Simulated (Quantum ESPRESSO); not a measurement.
# Phonons of KF

Carobbiite (KF), cubic, space group Fm3̄m (No. 225), with a = 5.398 Å. Frequencies computed with PBE in Quantum ESPRESSO from force constants that density-functional perturbation theory gave on 4 × 4 × 4 wavevectors (a plane-wave cutoff of 612 eV and 8 × 8 × 8 k-points), at the computed lattice constants. The density of states is smoothed a little.

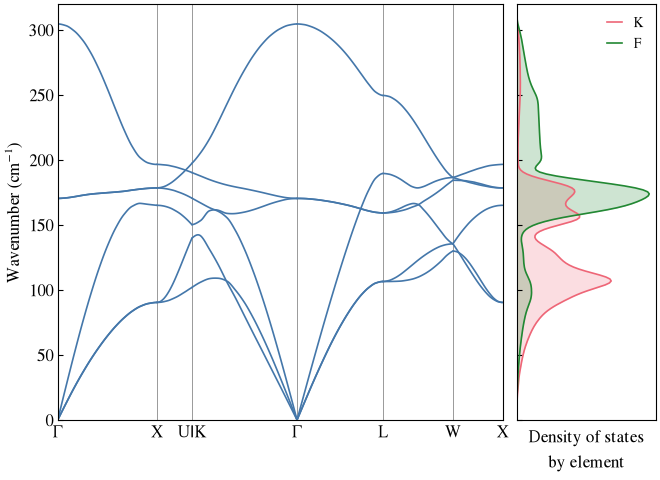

**What is the highest frequency on the path, in cm⁻¹ and in meV?** 305 cm⁻¹, which is 37.8 meV.

**How many atoms does the primitive cell hold, judging by the number of branches?** Two: there are 6 branches, three for each atom.

**What do the slopes of the acoustic branches at Γ tell?** The slopes of the acoustic branches next to Γ give speeds of sound towards X of 2.5 km/s for the two transverse waves and 5.0 km/s for the longitudinal one.

**Which of the acoustic branches coincide along a line from Γ?** Along Γ–X, for example, the two lowest branches coincide: they are the transverse acoustic pair, which reaches 90.4 cm⁻¹ at X.

In the lowest 30 % of the frequency range K has 74 % of the density of states, in the highest quarter F has 82 %.

Measured cost of this study's runs, whether or not they are used above (PBE, KF, 2 atoms, k-mesh 8×8×8, cutoff 45 Ry), on shared hosts:

| program | run | q-mesh | hardware | wall time |
| --- | --- | --- | --- | --- |
| Quantum ESPRESSO's pw.x | SCF | – | 2 MPI ranks of Arm Neoverse V2 | 5.8 s |
| Quantum ESPRESSO's ph.x | phonons by linear response | 4×4×4 | 2 MPI ranks of Arm Neoverse V2 | 21 min |
| Quantum ESPRESSO's matdyn.x | phonon dispersion | 4×4×4 | 1 thread of Arm Neoverse V2 | 0.54 s |

Each time is that of one step. Some steps read the files of earlier runs, which need not all be listed here.

[This study's Quantum ESPRESSO runs used version 7.5.]
